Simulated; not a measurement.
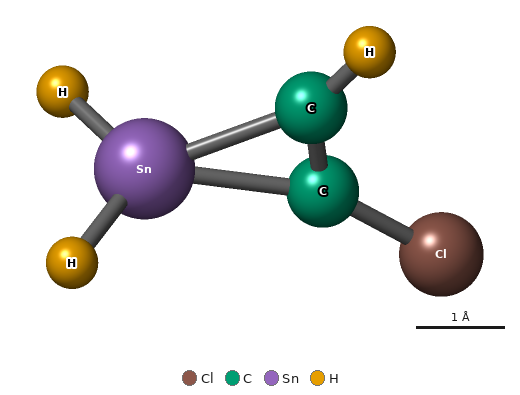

**Figure 1.** The structure as given in the input (ball-and-stick view, seen at a tilt). Sticks mark near contacts.

# Run report: C$_{2}$H$_{3}$ClSn, molecular dynamics

System: C$_{2}$H$_{3}$ClSn.
Method: RKS r2SCAN-d4/def2-SVP.

The geometry comes from this level: PBE0-D4/def2-TZVP.

What the program printed
```
Functional definition: r2SCAN
  name "r2SCAN"
  cite "Furness, Kaplan, Ning, Perdew & Sun, J. Phys. Chem. Lett. 11, 8208 (2020) doi:10.1021/acs.jpclett.0c02405"
  cite "Furness, Kaplan, Ning, Perdew & Sun, J. Phys. Chem. Lett. 11, 9248 (2020) doi:10.1021/acs.jpclett.0c03077"
  parent r2scan
  parameter k0 = 0.174
  parameter k1 = 0.065
  parameter a1 = 4.9479
  exchange = r2scan_x(k0 = k0, k1 = k1, a1 = a1)
  correlation = r2scan_c
976 factors; their error is unknown
mean field evaluation 1: about -20459.0566 eV, gradient 5.8e1 eV
mean field evaluation 2: about -20417.4275 eV, gradient 1.2e2 eV
mean field evaluation 4: about -20467.0795 eV, gradient 2.0e1 eV
mean field evaluation 8: about -20468.2248 eV, gradient 2.2e-1 eV
mean field evaluation 16: about -20468.1888 eV, gradient 7.1e-5 eV
mean field -20468.18881400 eV, -752.1920650777 hartree, gradient 1.9e-5 eV, S^2 0.000000; 0 other end points of the search recorded, 0 dependent functions left out
the calculation of the forces begins
reference -20468.18882423 eV, -752.1920654538 hartree; 27, 27 occupied and 60, 60 virtual orbitals, 976 factors
md step     0: t =     0.00 fs  T =   600.0 K  F+E_penalty+E_count = -20468.22870614 eV  E_kin = 0.542892 eV  (29 SCF iters)
these checks for a lower state are left out or cut short: starts, cluster_reference, orbital_swaps, neighbouring_geometries, increment
976 factors; their error is unknown
mean field -20468.17956555 eV, -752.1917252035 hartree, gradient 1.3e-5 eV, S^2 0.000000; 0 other end points of the search recorded, 0 dependent functions left out
[... from here on the field's lines of each further geometry are left out, up to the last ...]
md step     1: t =     0.50 fs  T =   552.8 K  F+E_penalty+E_count = -20468.21948210 eV  E_kin = 0.500144 eV  (32 SCF iters)
md step     2: t =     1.00 fs  T =   510.5 K  F+E_penalty+E_count = -20468.19947205 eV  E_kin = 0.461879 eV  (33 SCF iters)
md step     3: t =     1.50 fs  T =   451.4 K  F+E_penalty+E_count = -20468.17243087 eV  E_kin = 0.408462 eV  (33 SCF iters)
md step     4: t =     2.00 fs  T =   447.2 K  F+E_penalty+E_count = -20468.14007008 eV  E_kin = 0.404608 eV  (33 SCF iters)
md step     5: t =     2.50 fs  T =   407.7 K  F+E_penalty+E_count = -20468.10529578 eV  E_kin = 0.368878 eV  (32 SCF iters)
md step     6: t =     3.00 fs  T =   354.8 K  F+E_penalty+E_count = -20468.07903682 eV  E_kin = 0.321018 eV  (33 SCF iters)
md step     7: t =     3.50 fs  T =   354.9 K  F+E_penalty+E_count = -20468.06542752 eV  E_kin = 0.321113 eV  (33 SCF iters)
md step     8: t =     4.00 fs  T =   339.7 K  F+E_penalty+E_count = -20468.06470941 eV  E_kin = 0.307409 eV  (33 SCF iters)
md step     9: t =     4.50 fs  T =   340.5 K  F+E_penalty+E_count = -20468.07481321 eV  E_kin = 0.308131 eV  (33 SCF iters)
md step    10: t =     5.00 fs  T =   386.4 K  F+E_penalty+E_count = -20468.09523464 eV  E_kin = 0.349635 eV  (32 SCF iters)
md step    11: t =     5.50 fs  T =   380.9 K  F+E_penalty+E_count = -20468.11890476 eV  E_kin = 0.344681 eV  (32 SCF iters)
md step    12: t =     6.00 fs  T =   415.8 K  F+E_penalty+E_count = -20468.13956392 eV  E_kin = 0.376187 eV  (32 SCF iters)
md step    13: t =     6.50 fs  T =   423.4 K  F+E_penalty+E_count = -20468.15466742 eV  E_kin = 0.383080 eV  (33 SCF iters)
md step    14: t =     7.00 fs  T =   419.3 K  F+E_penalty+E_count = -20468.16096142 eV  E_kin = 0.379348 eV  (33 SCF iters)
md step    15: t =     7.50 fs  T =   464.1 K  F+E_penalty+E_count = -20468.15746467 eV  E_kin = 0.419909 eV  (32 SCF iters)
md step    16: t =     8.00 fs  T =   440.7 K  F+E_penalty+E_count = -20468.14616383 eV  E_kin = 0.398740 eV  (33 SCF iters)
md step    17: t =     8.50 fs  T =   486.5 K  F+E_penalty+E_count = -20468.13002532 eV  E_kin = 0.440158 eV  (29 SCF iters)
md step    18: t =     9.00 fs  T =   484.3 K  F+E_penalty+E_count = -20468.10777886 eV  E_kin = 0.438243 eV  (33 SCF iters)
md step    19: t =     9.50 fs  T =   489.6 K  F+E_penalty+E_count = -20468.08012490 eV  E_kin = 0.443012 eV  (33 SCF iters)
the calculation of the forces begins
reference -20468.00961498 eV, -752.1854796354 hartree; 27, 27 occupied and 60, 60 virtual orbitals, 976 factors
976 factors; their error is unknown
mean field evaluation 192: about -20468.0096 eV, gradient 2.1e-3 eV
mean field -20468.00960493 eV, -752.1854792662 hartree, gradient 1.7e-5 eV, S^2 0.000000; 1 other end points of the search recorded, 0 dependent functions left out
the calculation of the forces begins
reference -20468.00961498 eV, -752.1854796354 hartree; 27, 27 occupied and 60, 60 virtual orbitals, 976 factors
md step    20: t =    10.00 fs  T =   498.4 K  F+E_penalty+E_count = -20468.04929454 eV  E_kin = 0.450962 eV  (30 SCF iters)
```

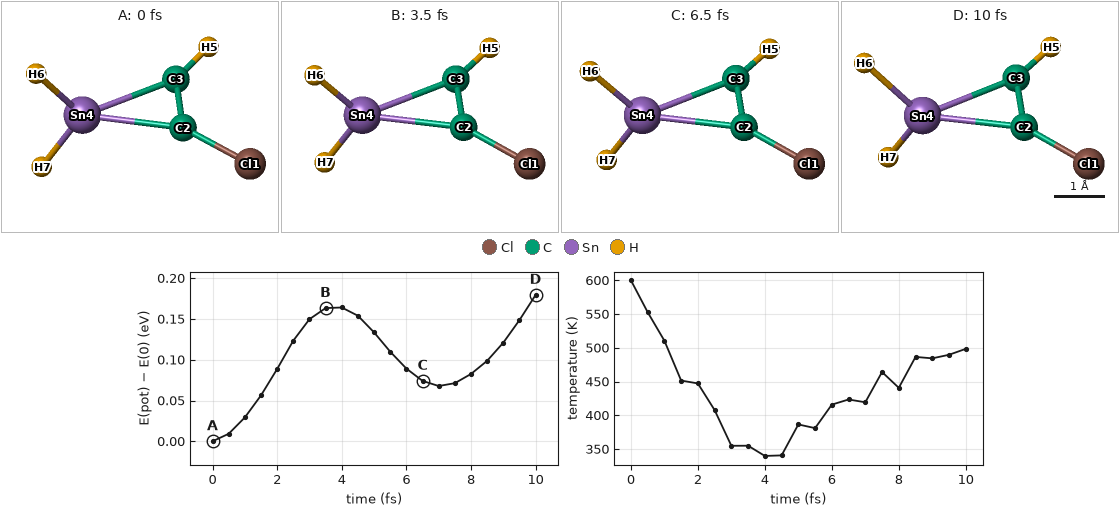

**Figure 2.** Frames of the molecular dynamics (ball-and-stick, seen at a tilt) above the curves, on which the letters mark them. The trajectory kept here has 21 frames over 10 fs. The temperature starts at 600 K, ranges from 340 to 600 K and averages 444 K over the second half. The potential energy ends 0.179 eV above its first value. After an unweighted best fit of the last frame on the first, the root-mean-square displacement is 0.14 Å.

```
Total energy: -20468.04930459 eV, -752.1869382014 hartree
Atom 0 at    -0.993617    -2.459380     0.501340 Å, force    -0.522445    -0.885911     0.116744 eV/Å
Atom 1 at    -0.274225    -0.966089     0.240342 Å, force     1.300038     1.027961     0.246293 eV/Å
Atom 2 at     0.930955    -0.423020     0.511129 Å, force    -0.956747    -0.410283    -0.071051 eV/Å
Atom 3 at    -0.291712     1.007883    -0.494575 Å, force     0.297920     1.407716    -0.478801 eV/Å
Atom 4 at     1.826707    -0.812977     0.994779 Å, force     0.166531    -0.076697     0.098981 eV/Å
Atom 5 at    -0.751826     2.551486     0.329938 Å, force     0.155958    -1.039985    -0.409216 eV/Å
Atom 6 at     0.370949     1.263172    -2.111141 Å, force    -0.441256    -0.022801     0.497049 eV/Å
Dipole moment:    -0.006143     0.216547    -0.039335 e Å
```

Trajectory as extended XYZ (Å, eV, eV/Å), 21 frames, from step=0 to step=20
```
7
Properties=species:S:1:pos:R:3:forces:R:3 step=0 time_fs=0.0 energy=-20468.22871 temperature=600.0
Cl   -1.0150   -2.4646    0.5601   -0.1738  -0.3444   0.0685
C    -0.2984   -0.9426    0.2389   -0.4688  -0.3154  -0.0508
C     0.8980   -0.4379    0.4838    0.5011   0.1510   0.1256
Sn   -0.2741    1.0139   -0.5029   -0.1889   0.5292  -0.2723
H     1.8099   -0.7898    0.9529    0.3425  -0.1188   0.1712
H    -0.9968    2.2657    0.3855   -0.0407   0.0854   0.0733
H    -0.0624    1.2874   -2.1639    0.0285   0.0131  -0.1155
7
Properties=species:S:1:pos:R:3:forces:R:3 step=1 time_fs=0.5 energy=-20468.21948 temperature=552.8
Cl   -1.0143   -2.4638    0.5570   -0.1866  -0.3779   0.0663
C    -0.2952   -0.9437    0.2395   -0.6916  -0.3581  -0.0867
C     0.8961   -0.4383    0.4845    0.9976   0.1367   0.2845
Sn   -0.2749    1.0138   -0.5019   -0.0449   0.2879  -0.4471
H     1.8189   -0.7958    0.9470    0.0870  -0.0233   0.0630
H    -0.9759    2.2637    0.3617   -0.1882   0.3287   0.2706
H    -0.0395    1.2861   -2.1578    0.0268   0.0060  -0.1506
7
Properties=species:S:1:pos:R:3:forces:R:3 step=2 time_fs=1.0 energy=-20468.19947 temperature=510.5
Cl   -1.0136   -2.4632    0.5540   -0.1976  -0.4082   0.0634
C    -0.2922   -0.9449    0.2400   -0.8574  -0.3754  -0.1120
C     0.8947   -0.4379    0.4856    1.4030   0.1006   0.4138
Sn   -0.2757    1.0138   -0.5009    0.1020   0.0206  -0.6197
H     1.8268   -0.8021    0.9422   -0.1366   0.0662  -0.0263
H    -0.9550    2.2611    0.3399   -0.3397   0.5944   0.4716
H    -0.0169    1.2837   -2.1512    0.0263   0.0019  -0.1908
7
Properties=species:S:1:pos:R:3:forces:R:3 step=3 time_fs=1.5 energy=-20468.17243 temperature=451.4
Cl   -1.0129   -2.4624    0.5512   -0.2119  -0.4438   0.0615
C    -0.2897   -0.9464    0.2403   -0.9374  -0.3527  -0.1233
C     0.8940   -0.4371    0.4871    1.6765   0.0521   0.5000
Sn   -0.2765    1.0139   -0.4999    0.2474  -0.2571  -0.7864
H     1.8337   -0.8075    0.9380   -0.3140   0.1392  -0.0907
H    -0.9359    2.2590    0.3196   -0.4856   0.8642   0.6653
H     0.0061    1.2817   -2.1447    0.0250  -0.0019  -0.2263
7
Properties=species:S:1:pos:R:3:forces:R:3 step=4 time_fs=2.0 energy=-20468.14007 temperature=447.2
Cl   -1.0121   -2.4615    0.5483   -0.2269  -0.4807   0.0608
C    -0.2875   -0.9477    0.2407   -0.9810  -0.3140  -0.1323
C     0.8937   -0.4360    0.4884    1.8881   0.0037   0.5679
Sn   -0.2774    1.0141   -0.4992    0.3878  -0.5340  -0.9543
H     1.8403   -0.8113    0.9344   -0.4660   0.2005  -0.1422
H    -0.9186    2.2575    0.3005   -0.6233   1.1324   0.8491
H     0.0296    1.2807   -2.1387    0.0213  -0.0079  -0.2490
7
Properties=species:S:1:pos:R:3:forces:R:3 step=5 time_fs=2.5 energy=-20468.10530 temperature=407.7
Cl   -1.0113   -2.4606    0.5452   -0.2412  -0.5147   0.0609
C    -0.2853   -0.9488    0.2412   -1.0228  -0.2792  -0.1430
C     0.8937   -0.4348    0.4895    2.0564  -0.0290   0.6186
Sn   -0.2784    1.0143   -0.4985    0.5152  -0.7939  -1.1153
H     1.8457   -0.8141    0.9308   -0.5780   0.2464  -0.1761
H    -0.9016    2.2577    0.2832   -0.7455   1.3854   1.0150
H     0.0522    1.2798   -2.1335    0.0158  -0.0150  -0.2602
7
Properties=species:S:1:pos:R:3:forces:R:3 step=6 time_fs=3.0 energy=-20468.07904 temperature=354.8
Cl   -1.0102   -2.4598    0.5421   -0.2580  -0.5504   0.0619
C    -0.2835   -0.9499    0.2416   -1.0187  -0.2248  -0.1454
C     0.8941   -0.4336    0.4909    2.0895  -0.0454   0.6214
Sn   -0.2793    1.0145   -0.4979    0.6092  -0.9896  -1.2400
H     1.8479   -0.8165    0.9276   -0.6019   0.2610  -0.1725
H    -0.8861    2.2616    0.2688   -0.8266   1.5706   1.1295
H     0.0741    1.2782   -2.1295    0.0065  -0.0215  -0.2549
7
Properties=species:S:1:pos:R:3:forces:R:3 step=7 time_fs=3.5 energy=-20468.06543 temperature=354.9
Cl   -1.0089   -2.4591    0.5389   -0.2786  -0.5917   0.0648
C    -0.2821   -0.9512    0.2420   -0.9650  -0.1426  -0.1425
C     0.8948   -0.4326    0.4924    2.0082  -0.0545   0.5896
Sn   -0.2803    1.0145   -0.4974    0.6617  -1.1034  -1.3104
H     1.8476   -0.8184    0.9248   -0.5603   0.2516  -0.1432
H    -0.8730    2.2692    0.2574   -0.8598   1.6664   1.1827
H     0.0962    1.2760   -2.1259   -0.0062  -0.0259  -0.2410
7
Properties=species:S:1:pos:R:3:forces:R:3 step=8 time_fs=4.0 energy=-20468.06471 temperature=339.7
Cl   -1.0075   -2.4587    0.5359   -0.3008  -0.6361   0.0694
C    -0.2811   -0.9529    0.2423   -0.8672  -0.0364  -0.1342
C     0.8960   -0.4315    0.4937    1.8274  -0.0576   0.5291
Sn   -0.2813    1.0144   -0.4970    0.6741  -1.1312  -1.3331
H     1.8455   -0.8186    0.9224   -0.4625   0.2180  -0.0922
H    -0.8614    2.2803    0.2493   -0.8482   1.6717   1.1779
H     0.1183    1.2733   -2.1228   -0.0228  -0.0283  -0.2169
7
Properties=species:S:1:pos:R:3:forces:R:3 step=9 time_fs=4.5 energy=-20468.07481 temperature=340.5
Cl   -1.0058   -2.4585    0.5332   -0.3227  -0.6785   0.0749
C    -0.2801   -0.9547    0.2425   -0.7415   0.0800  -0.1213
C     0.8975   -0.4302    0.4951    1.5594  -0.0495   0.4438
Sn   -0.2823    1.0141   -0.4965    0.6557  -1.0777  -1.3248
H     1.8412   -0.8178    0.9218   -0.3070   0.1613  -0.0212
H    -0.8509    2.2945    0.2443   -0.7989   1.5944   1.1230
H     0.1397    1.2702   -2.1210   -0.0450  -0.0300  -0.1743
7
Properties=species:S:1:pos:R:3:forces:R:3 step=10 time_fs=5.0 energy=-20468.09524 temperature=386.4
Cl   -1.0043   -2.4582    0.5305   -0.3460  -0.7220   0.0810
C    -0.2793   -0.9565    0.2426   -0.5916   0.2072  -0.1042
C     0.8994   -0.4290    0.4967    1.2383  -0.0422   0.3430
Sn   -0.2832    1.0138   -0.4960    0.6008  -0.9197  -1.2701
H     1.8356   -0.8178    0.9224   -0.1239   0.0959   0.0596
H    -0.8417    2.3131    0.2431   -0.7048   1.4115   1.0069
H     0.1613    1.2673   -2.1202   -0.0729  -0.0306  -0.1161
7
Properties=species:S:1:pos:R:3:forces:R:3 step=11 time_fs=5.5 energy=-20468.11890 temperature=380.9
Cl   -1.0028   -2.4577    0.5278   -0.3727  -0.7695   0.0875
C    -0.2789   -0.9581    0.2425   -0.4135   0.3407  -0.0787
C     0.9013   -0.4277    0.4988    0.8961  -0.0383   0.2347
Sn   -0.2841    1.0133   -0.4957    0.5241  -0.6866  -1.1754
H     1.8305   -0.8175    0.9238    0.0536   0.0282   0.1392
H    -0.8340    2.3349    0.2453   -0.5847   1.1544   0.8506
H     0.1831    1.2647   -2.1192   -0.1029  -0.0289  -0.0578
7
Properties=species:S:1:pos:R:3:forces:R:3 step=12 time_fs=6.0 energy=-20468.13956 temperature=415.8
Cl   -1.0014   -2.4571    0.5253   -0.4001  -0.8143   0.0933
C    -0.2784   -0.9597    0.2419   -0.2137   0.4711  -0.0449
C     0.9037   -0.4265    0.5008    0.5559  -0.0408   0.1293
Sn   -0.2848    1.0128   -0.4956    0.4450  -0.4163  -1.0682
H     1.8264   -0.8161    0.9269    0.2065  -0.0357   0.2079
H    -0.8262    2.3586    0.2499   -0.4582   0.8636   0.6790
H     0.2050    1.2635   -2.1183   -0.1353  -0.0276   0.0036
7
Properties=species:S:1:pos:R:3:forces:R:3 step=13 time_fs=6.5 energy=-20468.15467 temperature=423.4
Cl   -1.0002   -2.4567    0.5226   -0.4247  -0.8526   0.0990
C    -0.2782   -0.9613    0.2412    0.0211   0.6090  -0.0035
C     0.9065   -0.4250    0.5027    0.1933  -0.0627   0.0228
Sn   -0.2854    1.0122   -0.4956    0.3714  -0.1231  -0.9600
H     1.8229   -0.8146    0.9314    0.3425  -0.0948   0.2680
H    -0.8190    2.3840    0.2570   -0.3315   0.5520   0.4981
H     0.2261    1.2638   -2.1185   -0.1720  -0.0278   0.0757
7
Properties=species:S:1:pos:R:3:forces:R:3 step=14 time_fs=7.0 energy=-20468.16096 temperature=419.3
Cl   -0.9992   -2.4566    0.5198   -0.4473  -0.8839   0.1046
C    -0.2785   -0.9627    0.2406    0.2803   0.7443   0.0442
C     0.9097   -0.4236    0.5047   -0.1843  -0.0933  -0.0855
Sn   -0.2861    1.0116   -0.4956    0.3116   0.1647  -0.8543
H     1.8200   -0.8128    0.9370    0.4646  -0.1514   0.3214
H    -0.8122    2.4096    0.2659   -0.2156   0.2476   0.3225
H     0.2458    1.2644   -2.1189   -0.2093  -0.0279   0.1470
7
Properties=species:S:1:pos:R:3:forces:R:3 step=15 time_fs=7.5 energy=-20468.15747 temperature=464.1
Cl   -0.9983   -2.4568    0.5171   -0.4663  -0.9014   0.1081
C    -0.2786   -0.9636    0.2401    0.5215   0.8471   0.0927
C     0.9132   -0.4228    0.5065   -0.5206  -0.1178  -0.1789
Sn   -0.2868    1.0110   -0.4956    0.2744   0.4379  -0.7698
H     1.8179   -0.8110    0.9437    0.5579  -0.1996   0.3609
H    -0.8038    2.4351    0.2767   -0.1152  -0.0362   0.1591
H     0.2662    1.2656   -2.1199   -0.2517  -0.0300   0.2280
7
Properties=species:S:1:pos:R:3:forces:R:3 step=16 time_fs=8.0 energy=-20468.14616 temperature=440.7
Cl   -0.9975   -2.4572    0.5142   -0.4814  -0.9091   0.1102
C    -0.2783   -0.9644    0.2398    0.7195   0.9172   0.1338
C     0.9166   -0.4225    0.5082   -0.7419  -0.1527  -0.2266
Sn   -0.2876    1.0103   -0.4955    0.2595   0.6824  -0.7080
H     1.8177   -0.8101    0.9520    0.5745  -0.2164   0.3629
H    -0.7947    2.4596    0.2881   -0.0331  -0.2879   0.0141
H     0.2871    1.2669   -2.1210   -0.2972  -0.0335   0.3136
7
Properties=species:S:1:pos:R:3:forces:R:3 step=17 time_fs=8.5 energy=-20468.13002 temperature=486.5
Cl   -0.9966   -2.4577    0.5112   -0.4920  -0.9080   0.1120
C    -0.2773   -0.9650    0.2399    0.8745   0.9588   0.1650
C     0.9201   -0.4223    0.5096   -0.8263  -0.2126  -0.2110
Sn   -0.2885    1.0096   -0.4952    0.2568   0.8976  -0.6542
H     1.8197   -0.8103    0.9620    0.4938  -0.1917   0.3138
H    -0.7851    2.4833    0.2987    0.0321  -0.5081  -0.1106
H     0.3075    1.2676   -2.1211   -0.3390  -0.0360   0.3851
7
Properties=species:S:1:pos:R:3:forces:R:3 step=18 time_fs=9.0 energy=-20468.10778 temperature=484.3
Cl   -0.9957   -2.4582    0.5080   -0.5010  -0.9008   0.1140
C    -0.2762   -0.9654    0.2401    1.0118   0.9831   0.1909
C     0.9235   -0.4223    0.5105   -0.8561  -0.2809  -0.1625
Sn   -0.2895    1.0090   -0.4949    0.2635   1.0954  -0.6037
H     1.8222   -0.8107    0.9736    0.3749  -0.1505   0.2400
H    -0.7745    2.5072    0.3096    0.0860  -0.7107  -0.2252
H     0.3282    1.2670   -2.1203   -0.3792  -0.0355   0.4465
7
Properties=species:S:1:pos:R:3:forces:R:3 step=19 time_fs=9.5 energy=-20468.08013 temperature=489.6
Cl   -0.9947   -2.4587    0.5047   -0.5124  -0.8963   0.1163
C    -0.2752   -0.9659    0.2403    1.1558   1.0115   0.2166
C     0.9271   -0.4226    0.5110   -0.8925  -0.3517  -0.1107
Sn   -0.2906    1.0084   -0.4948    0.2764   1.2641  -0.5412
H     1.8245   -0.8119    0.9849    0.2575  -0.1079   0.1632
H    -0.7637    2.5302    0.3202    0.1280  -0.8898  -0.3262
H     0.3493    1.2650   -2.1170   -0.4128  -0.0299   0.4820
7
Properties=species:S:1:pos:R:3:forces:R:3 step=20 time_fs=10.0 energy=-20468.04930 temperature=498.4
Cl   -0.9936   -2.4594    0.5013   -0.5224  -0.8859   0.1167
C    -0.2742   -0.9661    0.2403    1.3000   1.0280   0.2463
C     0.9310   -0.4230    0.5111   -0.9567  -0.4103  -0.0711
Sn   -0.2917    1.0079   -0.4946    0.2979   1.4077  -0.4788
H     1.8267   -0.8130    0.9948    0.1665  -0.0767   0.0990
H    -0.7518    2.5515    0.3299    0.1560  -1.0400  -0.4092
H     0.3709    1.2632   -2.1111   -0.4413  -0.0228   0.4970
```

This output came from the following input.

The input
```yaml
crystal:
  periodic: [false, false, false]
  atoms:
    - {symbol: Cl, position_ang: [-1.015031, -2.464619, 0.560109]}
    - {symbol: C, position_ang: [-0.298396, -0.942635, 0.238923]}
    - {symbol: C, position_ang: [0.897992, -0.437933, 0.483784]}
    - {symbol: Sn, position_ang: [-0.274123, 1.013864, -0.502901]}
    - {symbol: H, position_ang: [1.809918, -0.789784, 0.952932]}
    - {symbol: H, position_ang: [-0.996779, 2.265734, 0.385468]}
    - {symbol: H, position_ang: [-0.062384, 1.287372, -2.163916]}
basis:
  gaussian: {orbitals: def2-SVP}
hamiltonian: {xc: {name: r2SCAN}, dispersion: d4}
md: {timestep: 0.5 fs, n_steps: 20, ensemble: nvt_langevin, temperature: 700, initial_velocities: maxwell_boltzmann, friction: 0.01, seed: 422}
```

Command:
```bash
dft run in.yaml --threads 2 --pin off --events-out ev --progress --plain --max-ram 4352MiB
```

Results in brief

| quantity | value |
| --- | --- |
| outcome | finished |
| mean temperature over the second half | 444 K |
| trajectory | 20 steps, 10 fs |
| ensemble | nvt_langevin |
| temperature in the input | 700 K |
| time step | 0.5 fs |
| potential energy (last step) | −20468.0493 eV |
| mean-field energy (last step) | −20468.0096 eV |
| dispersion energy (last step) | −0.0397 eV |
| SCF solution under orbital rotations (last step) | stable |
| largest force (length of the vector) (last step) | 1.676 eV/Å |
| dipole moment (last step) | 1.06 D |
| hardware | 2 threads of Intel Xeon, 63 GiB of memory available, shared host |
| wall time | 29 s (CPU time 56 s) |
| peak memory | 0.37 GiB |

Remarks

So short a trajectory is not equilibrated. The logged temperature at the start can lie below the typed one, since it is counted over all degrees of freedom. The temperature stays far from the 700 K of the thermostat over the second half: the run isn't equilibrated.
